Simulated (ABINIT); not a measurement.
**Single-point calculation, with input and output: In**

In (Fmmm, 1 atom in the cell), computed with Kohn-Sham DFT of a periodic cell, PBE, JTH PAW PBE v2.0, no spin polarisation (ABINIT 10.8.3).

The structure derives from an entry of the Crystallography Open Database. The geometry was changed: shear strain of 4 %.

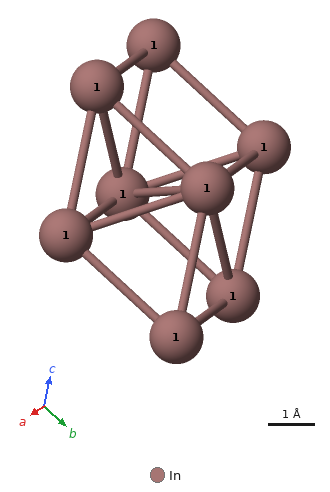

**Figure 1.** The structure as given in the input (ball-and-stick view of the cell of the calculation, seen slightly off an axis; atoms are numbered from 1 in the order of the input). An atom can appear more than once, as a periodic image. Near neighbours in the periodic cell (some may lie outside the picture): In has 12 In at 3.25 to 3.41 Å.

Input
```
pp_dirpath "./"
pseudos "In.GGA_PBE-JTH.xml"

acell 3.3457792271 3.3457792271 3.4083695621 Angstrom
rprim
    -0.4761104938     0.4761104938     0.7393494406
     0.4761104938    -0.4761104938     0.7393494406
     0.4864435531     0.4864435531    -0.7257722365
ntypat 1
znucl 49
natom 1
typat 1
xred
     0.0000000000     0.0000000000     0.0000000000
chkprim 0
chksymtnons 0
tolsym 1.0e-6

ecut 22.0
pawecutdg 44.0
pawxcdev 0

kptopt 1
ngkpt 11 11 11
nshiftk 1
shiftk 0.0 0.0 0.0

ixc 11

nband 11
occopt 3
tsmear 0.00183747

nstep 100
tolvrs 1.0e-9

iomode 3
prtwf 0
prtden 0
prteig 0
prtebands 0
```

Machine: 1 thread of Arm Neoverse V1, 24 GiB of memory available, shared host.

Launched with:
```bash
abinit run.abi > log 2>&1
```

Output
```
.Version 10.8.3 of ABINIT
 Symmetries : space group Fm m m (# 69); Bravais oF (face-center ortho.)
================================================================================
 Values of the parameters that define the memory need of the present run
     intxc =       0    ionmov =       0      iscf =      17    lmnmax =      18
     lnmax =       6     mgfft =      30  mpssoang =       3    mqgrid =    3001
     natom =       1  nloc_mem =       2    nspden =       1   nspinor =       1
    nsppol =       1      nsym =       8    n1xccc =       1    ntypat =       1
    occopt =       3   xclevel =       2
       mpw =         886          nfft =       27000          nkpt =         216
 PAW method is used; the additional fine FFT grid is defined by:
   mgfftf=        40    nfftf =     64000
================================================================================
================================================================================

--------------------------------------------------------------------------------
------------- Echo of variables that govern the present computation ------------
--------------------------------------------------------------------------------
 -outvars: echo values of preprocessed input variables --------
            acell      6.3226064170E+00  6.3226064170E+00  6.4408850082E+00 Bohr
              amu      1.14820000E+02
          chkprim           0
      chksymtnons           0
             ecut      2.20000000E+01 Hartree
                       outvar_i_n : Printing only first  50 k-points.
              ixc          11
                       outvar_i_n : Printing only first  50 k-points.
         kptrlatt       11    0    0      0   11    0      0    0   11
          kptrlen      6.75907629E+01
            natom           1
            nband          11
            ngfft          30      30      30
          ngfftdg          40      40      40
             nkpt         216
            nstep         100
             nsym           8
           ntypat           1
                       prtocc : prtvol=0, do not print more k-points.
           occopt           3
        pawecutdg      4.40000000E+01 Hartree
         pawxcdev           0
           prtden           0
        prtebands           0
           prteig           0
            prtwf           0
            rprim     -4.7611049380E-01  4.7611049380E-01  7.3934944060E-01
                       4.7611049380E-01 -4.7611049380E-01  7.3934944060E-01
                       4.8644355310E-01  4.8644355310E-01 -7.2577223650E-01
          spgroup          69
           tolsym      1.00000000E-06
           tolvrs      1.00000000E-09
           tsmear      1.83747000E-03 Hartree
            typat      1
           useylm           1
                       outvars : Printing only first  50 k-points.
            znucl       49.00000

================================================================================

 chkinp: Checking input parameters for consistency.

================================================================================
== DATASET  1 ==================================================================

--- !DatasetInfo
iteration_state: {dtset: 1, }
dimensions: {natom: 1, nkpt: 216, mband: 11, nsppol: 1, nspinor: 1, nspden: 1, mpw: 886, }
cutoff_energies: {ecut:  22.0, pawecutdg:  44.0, }
electrons: {nelect:   1.30000000E+01, charge:   0.00000000E+00, occopt:   3.00000000E+00, tsmear:   1.83747000E-03, }
meta: {optdriver: 0, ionmov: 0, optcell: 0, iscf: 17, paral_kgb: 0, }
...

 Exchange-correlation functional for the present dataset will be:
  GGA: Perdew-Burke-Ernzerhof functional - ixc=11
  J.P.Perdew, K.Burke, M.Ernzerhof, PRL 77, 3865 (1996)

 Real(R)+Recip(G) space primitive vectors, cartesian coordinates (Bohr,Bohr^-1):
 R(1)= -3.0102593  3.0102593  4.6746155  G(1)= -0.0032568  0.1628418  0.1069607
 R(2)=  3.0102593 -3.0102593  4.6746155  G(2)=  0.1628418 -0.0032568  0.1069607
 R(3)=  3.1331270  3.1331270 -4.6746155  G(3)=  0.1595850  0.1595850  0.0000000
 Unit cell volume ucvol=  1.7635500E+02 bohr^3
 Angles (23,13,12)=  1.22452437E+02  1.22452437E+02  8.46479453E+01 degrees

 Coarse grid specifications (used for wave-functions):

 getcut: wavevector=  0.0000  0.0000  0.0000  ngfft=  30  30  30
         ecut(hartree)=     22.000   => boxcut(ratio)=   2.20616

 getcut : COMMENT -
  Note that boxcut > 2.2 ; recall that boxcut=Gcut(box)/Gcut(sphere) = 2
  is sufficient for exact treatment of convolution.
  Such a large boxcut is a waste : you could raise ecut
  e.g. ecut=   26.769286 Hartrees makes boxcut=2

 Fine grid specifications (used for densities):

 getcut: wavevector=  0.0000  0.0000  0.0000  ngfft=  40  40  40
         ecut(hartree)=     44.000   => boxcut(ratio)=   2.08131

--- Pseudopotential description ------------------------------------------------
- pspini: atom type   1  psp file is ./In.GGA_PBE-JTH.xml
 Pseudopotential format is: paw10
 basis_size (lnmax)=  6 (lmn_size= 18), orbitals=   0   0   1   1   2   2
 Spheres core radius: rc_sph= 2.50644782
 Shapefunction is BESSEL type: shapef(r,l)=aa(1,l)*jl(q(1,l)*r)+aa(2,l)*jl(q(2,l)*r)
 Radius for shape functions =  1.40569481
 Compensation charge density is not taken into account in XC energy/potential

   3.33414307E+02                                ecore*ucvol(ha*bohr**3)
--------------------------------------------------------------------------------

================================================================================

--- !BeginCycle
iteration_state: {dtset: 1, }
solver: {iscf: 17, nstep: 100, nline: 4, wfoptalg: 10, }
tolerances: {tolvrs: 1.00E-09, }
...

     iter   Etot(hartree)      deltaE(h)  residm     nres2
 ETOT  1  -58.010827274967    -5.801E+01 2.264E-01 8.653E-01
 ETOT  2  -58.038644220405    -2.782E-02 2.248E-02 3.521E-01
 ETOT  3  -58.038620764753     2.346E-05 1.497E-03 9.461E-02
 ETOT  4  -58.038622033895    -1.269E-06 1.293E-03 1.461E-03
 ETOT  5  -58.038621409986     6.239E-07 8.206E-04 3.262E-05
 ETOT  6  -58.038621427428    -1.744E-08 4.587E-04 1.914E-07
 ETOT  7  -58.038621428397    -9.682E-10 2.096E-04 2.073E-08
 ETOT  8  -58.038621428399    -2.800E-12 1.308E-04 4.052E-10

 At SCF step    8       nres2   =  4.05E-10 < tolvrs=  1.00E-09 =>converged.

 Cartesian components of stress tensor (hartree/bohr^3)
  sigma(1 1)= -6.99241566E-05  sigma(3 2)= -7.60389876E-14
  sigma(2 2)= -6.99241566E-05  sigma(3 1)= -7.60389876E-14
  sigma(3 3)= -5.57776515E-05  sigma(2 1)=  2.02864518E-06

--- !ResultsGS
iteration_state: {dtset: 1, }
comment   : Summary of ground state results
lattice_vectors:
- [ -3.0102593,   3.0102593,   4.6746155, ]
- [  3.0102593,  -3.0102593,   4.6746155, ]
- [  3.1331270,   3.1331270,  -4.6746155, ]
lattice_lengths: [   6.32261,    6.32261,    6.44089, ]
lattice_angles: [122.452, 122.452,  84.648, ] # degrees, (23, 13, 12)
lattice_volume:   1.7635500E+02
convergence: {deltae: -2.800E-12, res2:  4.052E-10, residm:  1.308E-04, diffor: null, }
etotal    :  -5.80386214E+01
entropy   :   0.00000000E+00
fermie    :   2.16571157E-01
cartesian_stress_tensor: # hartree/bohr^3
- [ -6.99241566E-05,   2.02864518E-06,  -7.60389876E-14, ]
- [  2.02864518E-06,  -6.99241566E-05,  -7.60389876E-14, ]
- [ -7.60389876E-14,  -7.60389876E-14,  -5.57776515E-05, ]
pressure_GPa:   1.9185E+00
xred      :
- [  0.0000E+00,   0.0000E+00,   0.0000E+00, In]
cartesian_forces: # hartree/bohr
- [ -0.00000000E+00,  -0.00000000E+00,  -0.00000000E+00, ]
force_length_stats: {min:   0.00000000E+00, max:   0.00000000E+00, mean:   0.00000000E+00, }
...

 Integrated electronic density in atomic spheres:
 ------------------------------------------------
 Atom  Sphere_radius  Integrated_density
    1        2.50645         11.12062594

================================================================================

 ----iterations are completed or convergence reached----

 Mean square residual over all n,k,spin=   29.284E-08; max=  13.082E-05
 reduced coordinates (array xred) for    1 atoms
       0.000000000000      0.000000000000      0.000000000000
 rms dE/dt=  0.0000E+00; max dE/dt=  0.0000E+00; dE/dt below (all hartree)
    1       0.000000000000      0.000000000000      0.000000000000

 cartesian coordinates (angstrom) at end:
    1      0.00000000000000     0.00000000000000     0.00000000000000

 cartesian forces (hartree/bohr) at end:
    1     -0.00000000000000    -0.00000000000000    -0.00000000000000
 frms,max,avg= 0.0000000E+00 0.0000000E+00   0.000E+00  0.000E+00  0.000E+00 h/b

 cartesian forces (eV/Angstrom) at end:
    1     -0.00000000000000    -0.00000000000000    -0.00000000000000
 frms,max,avg= 0.0000000E+00 0.0000000E+00   0.000E+00  0.000E+00  0.000E+00 e/A
 length scales=  6.322606416970  6.322606416970  6.440885008249 bohr
              =  3.345779227100  3.345779227100  3.408369562100 angstroms
 Fermi (or HOMO) energy (hartree) =   0.21657   Average Vxc (hartree)=  -0.37668
 Eigenvalues (hartree) for nkpt= 216  k points:
 kpt#   1, nband= 11, wtk=  0.00075, kpt=  0.0000  0.0000  0.0000 (reduced coord)
  -0.32458   -0.32158   -0.31984   -0.31787   -0.31387   -0.13523    0.60176    0.60572
   0.61003    0.64469    0.73140
      occupation numbers for kpt#   1
   2.00000    2.00000    2.00000    2.00000    2.00000    2.00000    0.00000    0.00000
   0.00000    0.00000    0.00000
 prteigrs : prtvol=0 or 1, do not print more k-points.

--- !EnergyTerms
iteration_state     : {dtset: 1, }
comment             : Components of total free energy in Hartree
kinetic             :  1.39679495040173E+01
hartree             :  1.90141168053367E+01
xc                  : -7.56011151445767E+00
Ewald energy        : -4.35159488601389E+01
psp_core            :  1.89058602943561E+00
local_psp           : -5.29501776358393E+01
PAW spherical_terms :  1.11151033508349E+01
internal            : -5.80384823208114E+01
'-kT*entropy'       : -1.45414120618090E-04
total_energy        : -5.80386277349320E+01
total_energy_eV     : -1.57931151648194E+03
...

--- !EnergyTermsDC
iteration_state     : {dtset: 1, }
comment             : '"Double-counting" decomposition of free energy'
band_energy         : -2.95448422055772E+00
Ewald energy        : -4.35159488601389E+01
psp_core            :  1.89058602943561E+00
xc_dc               : -2.18545009014296E+01
PAW spherical_terms :  8.39587193841191E+00
internal            : -5.80384760142787E+01
'-kT*entropy'       : -1.45414120618090E-04
total_energy_dc     : -5.80386214283994E+01
total_energy_dc_eV  : -1.57931134487244E+03
...

--- !EnergyTermsWithPAWCore
iteration_state     : {dtset: 1, }
comment             : 'Components of total free energy, including PAW core contributions'
Total energy        : -5.88172186823951E+03
Total energy DC     : -5.88172186193298E+03
Total energy (eV)   : -1.60049805548098E+05
Total energy DC (eV): -1.60049805376489E+05
...

 Cartesian components of stress tensor (hartree/bohr^3)
  sigma(1 1)= -6.99241566E-05  sigma(3 2)= -7.60389876E-14
  sigma(2 2)= -6.99241566E-05  sigma(3 1)= -7.60389876E-14
  sigma(3 3)= -5.57776515E-05  sigma(2 1)=  2.02864518E-06

-Cartesian components of stress tensor (GPa)         [Pressure=  1.9185E+00 GPa]
- sigma(1 1)= -2.05723971E+00  sigma(3 2)= -2.23714425E-09
- sigma(2 2)= -2.05723971E+00  sigma(3 1)= -2.23714425E-09
- sigma(3 3)= -1.64103516E+00  sigma(2 1)=  5.96848018E-02

== END DATASET(S) ==============================================================
================================================================================

 -outvars: echo values of variables after computation  --------
            acell      6.3226064170E+00  6.3226064170E+00  6.4408850082E+00 Bohr
           etotal     -5.8038621428E+01
            fcart     -0.0000000000E+00 -0.0000000000E+00 -0.0000000000E+00
            rprim     -4.7611049380E-01  4.7611049380E-01  7.3934944060E-01
                       4.7611049380E-01 -4.7611049380E-01  7.3934944060E-01
                       4.8644355310E-01  4.8644355310E-01 -7.2577223650E-01
           strten     -6.9924156637E-05 -6.9924156637E-05 -5.5777651514E-05
                      -7.6038987633E-14 -7.6038987633E-14  2.0286451802E-06
 Calculation completed.
```

Key numbers

| quantity | value |
| --- | --- |
| outcome | converged |
| space group (tolerance 0.01 Å) | Fmmm (69) |
| electrons treated | 13 |
| free energy | −1579.3113 eV |
| Fermi energy | 5.893 eV |
| gap on the k-point mesh | none (metallic) |
| pressure | 1.92 GPa |
| largest force (length of the vector) | under 0.001 eV/Å |
| wall time | 56 s |
| peak memory | 0.17 GiB |
